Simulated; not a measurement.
# H_i (4-fold void) (+1) in a 72-atom cell of MgH2 (P4_2/mnm), part 2 of 2

How does the lattice of MgH2 (P4_2/mnm) respond to H_i (4-fold void) at charge +1, and which states lie at the filling edge? The model is a cell of 72 host atoms with 1 H put in.

Plane-wave PAW DFT, LDA; relaxation and single points of a defect supercell at fixed charge in a uniform background.

So far. Step 2 (Relaxing the atoms, LDA): Among the atoms that came to bonding distance: H16–H73 0.80 Å (from 1.77).

## Step 3: Levels and charges at this geometry

Level of this step: plane-wave PAW DFT, LDA; single point of a charged defect supercell on the structure relaxed with LDA.

This run also reports how far each state near the gap is spread.

The input, qp1.point/input.yaml:

```yaml
crystal:
  checkpoint: "../qp1.relax_smeared.run"
  host: checkpoint
total_charge: 1
basis:
  ecutwfc: 420
  xc_grid: 2
hamiltonian:
  xc: lda
kpoints:
  mp_grid: { grid: [1, 1, 1] }
scf:
  occupations: { method: fermi_dirac, width: 0.01 }
  max_iter: 100
output:
  forces: true
  eigenvalues: true
  charged_corrections:
    epsilon: [4.16, 4.16, 4.21]
    static_epsilon: [11.89, 11.89, 8.5]
    defect_position: [0.25, 0.0, 0.75]
  eigenstates: { localisation: true }
  populations: true
  band_densities: [{ bands: [v1, v1] }, { bands: [c1, c1] }]
  write_density: true
  write_potential: true
  volumetric_format: npy
checkpoint:
  write: "../qp1.point.run"
  compress: false
  write_wavefunctions: false
  write_every: 100000
```

Launch:

```
$ dft run input.yaml --threads 4 --pin off --max-ram 7536MiB --backend cpu --events-out ev --progress --plain --runs-dir out
```

Numbers of over 12 decimals in the logs are rounded to 6 here.

Log:

```text
[...]
crystal.checkpoint: the structure is that of <dir>, a `relax` run, at its step 15: its result, under lda at a charge of 1 e; 73 atoms read, 0 with a starting moment; no density is read with it (checkpoint.read); crystal.structure_sha256 for this input is
[...]
Crystal: 73 atoms, lattice volume = 699.899 Å³
Basis set: ecut = 420 eV, 13653 PW (Γ), exchange–correlation on 120×120×120 points (8 copies of the dense FFT grid, shifted against one another)
Bands: 217, of which v1, the nominal top of the filled ones, is band 144 counted from 1 (143 counted from 0)
Symmetry: 1 space group operations
[...]
k-points: 1
[...]
SCF iter   1: F=—  HF=-46421.264652 eV  |F-HF|=—  |Δ(HF+E_count)|=         —  Δρ=1.17e-2  dr2=1.02e0  ethr=1.77e-3  ⟨swp⟩=6.0  Hψ=894  notcnv=0  defer=30
[...]
SCF iter   7: F=-46420.779508 eV  HF=-46420.779508 eV  |F-HF|=8.29e-10  |Δ(HF+E_count)|=   3.31e-8  Δρ=1.05e-6  dr2=5.15e-9  ethr=3.47e-11  ⟨swp⟩=22.0  Hψ=1962  notcnv=0
SCF 1 converged in 7 iterations: F = -46420.779508 eV  dr2 = 5.15e-9
[...]
SCF converged after 7 iterations
Free energy (F): -46420.779508 eV
[...]
Internal energy: -46420.779508 eV  (E = F + TS)
E sigma→0 (E₀):  -46420.779508 eV
Fermi energy:    3.975011 eV
[...]
--- Forces (eV/Å), atoms counted from 1 ---
  atom   1  Mg    -0.00010894     0.00188929     0.00180214
  atom   2  Mg     0.00024539     0.00111064    -0.00002876
  [... 2 atoms left out ...]
  atom   5  H      0.00008162    -0.00031227    -0.00085505
  [... 7 atoms left out ...]
  atom  13  Mg    -0.00565465     0.00406532     0.00007759
  atom  14  Mg    -0.00125945    -0.00152714    -0.00020455
  [... 1 atom left out ...]
  atom  16  H     -0.00487439    -0.00742259     0.00031353
  atom  17  H      0.00088050    -0.00121567     0.00137917
  [... 13 atoms left out ...]
  atom  31  Mg    -0.00205562    -0.00277370     0.00028941
  [... 1 atom left out ...]
  atom  33  H      0.00310529     0.00372366     0.00200790
  [... 2 atoms left out ...]
  atom  36  H     -0.00008693    -0.00063965     0.00032843
  [... 13 atoms left out ...]
  atom  50  Mg     0.00162488    -0.00054005    -0.00470140
  [... 22 atoms left out ...]
  atom  73  H      0.00840421     0.00628931     0.00159664
  max |Σ_I F_I| component: 4.51e-6 eV/Å
[...]
F Makov-Payne    = n/a  (the rows are of the electrons' constant alone; dft place-levels tells what screens the charge)
[...]
--- Band table (eV) ---
[...]
--- Löwdin populations: 73 sites ---
  site symbol       q [e]
     0     Mg      8.5652
     1     Mg      8.5701
  [... 2 atoms left out ...]
     4      H      1.6655
  [... 7 atoms left out ...]
    12     Mg      8.5738
    13     Mg      8.5701
  [... 1 atom left out ...]
    15      H      1.0133
    16      H      1.6655
  [... 13 atoms left out ...]
    30     Mg      8.5738
  [... 1 atom left out ...]
    32      H      1.6582
  [... 2 atoms left out ...]
    35      H      1.6688
  [... 13 atoms left out ...]
    49     Mg      8.5765
  [... 22 atoms left out ...]
    72      H      1.0121
  spilling = 0.007000 (of n_electrons = 288.000000)
--- Band densities, each state counted as filled ---
  window                                       electrons  max residual (eV)  cut levels
  bands: [v1, v1]                               2.000000             3.2e-9           0
  bands: [c1, c1]                               2.000000             1.7e-4           0
```

Elapsed: 1.6 s, on 4 threads of AMD EPYC 9R45, shared host; peak memory 0.82 GiB.

From eigenstates.tsv, first k-point; energies on the run's zero. The participation number counts the atoms that a state is spread over, of 73; bands count from 0.

```csv
spin,band,energy (eV),occupation,participation,largest share on,share
both,138,1.730,2.00,20.3,H4,0.11
both,139,1.742,2.00,12.8,H47,0.16
both,140,1.783,2.00,17.7,H5,0.08
both,141,1.800,2.00,19.7,H52,0.10
both,142,1.815,2.00,17.9,H22,0.09
both,143,1.828,2.00,19.1,H63,0.07
both,144,6.119,0.00,22.8,H16,0.13
both,145,6.763,0.00,31.2,H72,0.08
both,146,6.839,0.00,41.0,H73,0.06
both,147,6.908,0.00,33.4,Mg38,0.08
both,148,7.064,0.00,50.2,H65,0.04
```

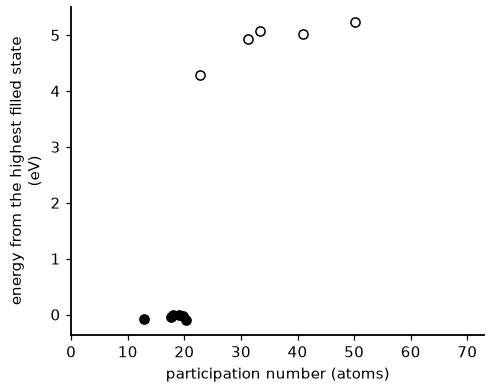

States next to the filling edge at the first k-point: energy against spread. Filled marks are occupied, open marks empty.

Under LDA at the zone centre alone, the highest filled state is spread over 19 of 73 atoms, and the lowest empty one, 4.29 eV above it, is spread over 23 of 73 atoms.

Löwdin populations of the atoms near the centre, and their excess over far atoms of the same element, which can also hold differences between inequivalent host sites (the log counts sites from 0):

```csv
atom,distance from the centre (Å),electrons,excess
H73,1.38,1.012,-0.655
H17,1.70,1.666,-0.002
H33,1.72,1.658,-0.009
H36,1.80,1.669,0.002
H16,2.09,1.013,-0.654
Mg14,2.36,8.570,0.003
Mg31,2.36,8.574,0.007
Mg13,2.55,8.574,0.007
```

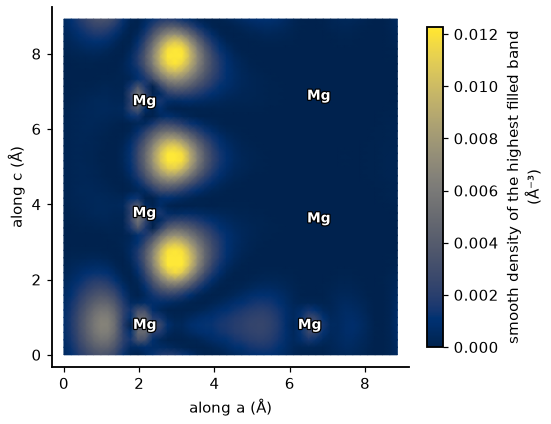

Smooth density of the highest filled band in the ac plane at fractional y = 1.000, through the centre, with atoms of Mg within 0.45 Å of it.

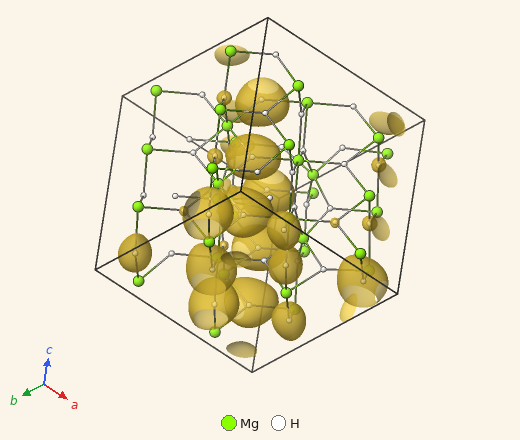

Surface of smooth density of the highest filled band = 0.0079 Å⁻³, which holds about 70 % of the integral of its size.

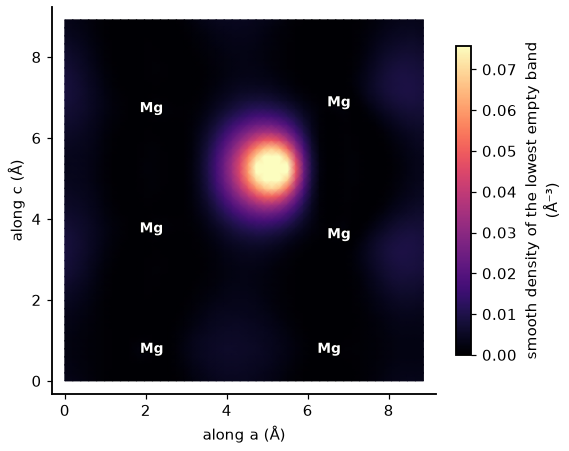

Smooth density of the lowest empty band in the ac plane at fractional y = 1.000, through the centre, with atoms of Mg within 0.45 Å of it.

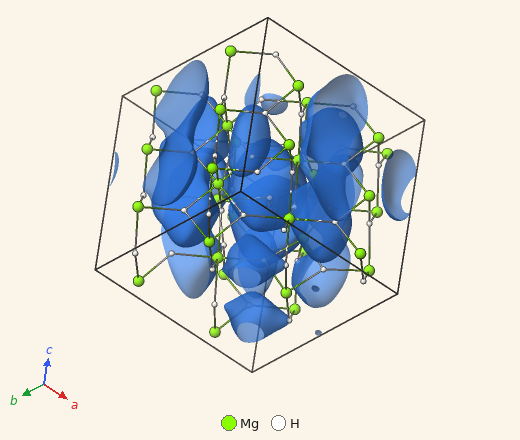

Surface of smooth density of the lowest empty band = 0.0037 Å⁻³, which holds about 70 % of the integral of its size.

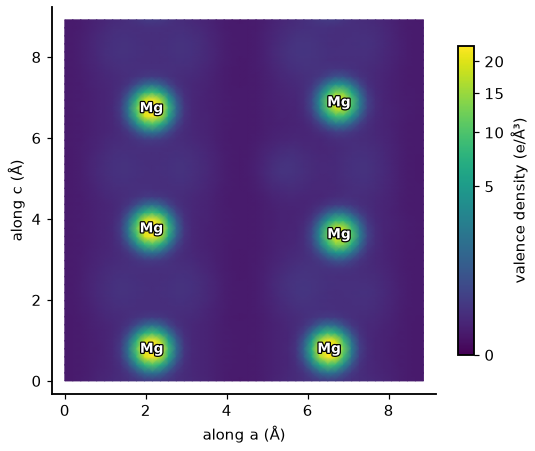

Valence density in the ac plane at fractional y = 1.000, through the centre, with atoms of Mg within 0.45 Å of it. It is the smooth field of the valence electrons, not physical close to the nuclei. The colour scale is stretched toward low values.

From the caveats of place-levels on the LDA run of this state at the zone centre alone, each cut to its opening words:

- charge +1: it parts from the run at its places by a charge that spreads by about 2.3 Å along one vector (1.5 Å or more is wide), by its potential at epsilon [4.16, 4.16, [...]
- charge +1: its only k-point is the zone centre, where a defect's energies can be off by tenths of an eV or more
- charge +1: its displacements don't fall off away from the defect: farther atoms stand 0.042 Å off the host's places

## Step 4: Outcome

- charge: +1
- total moment: none, the run has no spin polarisation
- energy gained in the first finished relaxation of this state as set up: 2.43 eV, from the start as set up
- largest displacement from the places given at the start: 1.38 Å
- neighbours of H73: H 0.80, Mg 2.20, Mg 2.30, Mg 2.30, H 2.41, H 2.41, H 2.42, H 2.43 Å
- highest filled state at the first k-point: spread over 19 of 73 atoms
- lowest empty state at the first k-point: 4.29 eV above it, spread over 23 of 73 atoms

In words: At charge +1 the cell relaxes by 2.43 eV from its start (a figure that depends in part on that start) in its first finished relaxation; after the last one (LDA) atoms stand up to 1.38 Å from the places given at the start; at the first k-point the highest filled state is spread over 19 of 73 atoms and the lowest empty one lies 4.29 eV above it. place-levels (LDA) holds charge +1 at 0 μB. The energy fell by 2.434 eV from the randomly displaced start; against the sites as typed, H73 ends farthest off, by 1.38 Å, once the mean shift is taken out. H73 ends 1.38 Å from where it was put, so the defect's name tells the start alone. Against a neutral run at the same places, place-levels reads the difference in charge as wide (2.25 Å where it is widest against the cell, wide from 1.53 Å); the carrier so read can be that of either run. What this leaves open: sampling at the zone centre alone can move energies of charged and open-shell states by tenths of an eV or more in cells of this size; the images are only 8.9 Å apart; LDA makes the gap too small and tends to spread out bound carriers.

[Logs are printed without paths, hosts, clocks, repeated set-up lines and the standing remarks that a program may print on its own settings, such as how far it seeks lower states.]

[Hosts, paths, dates, database ids (printed as entryN), source tags and the programs' standing remarks are cut or masked in the printed files.]

[A defect's name tells the site on which it was built; relaxed atoms can leave that site.]

[For some hosts the program warned that the k-mesh of the response run may be too coarse for force constants and the static dielectric constant; such warnings are not shown here.]
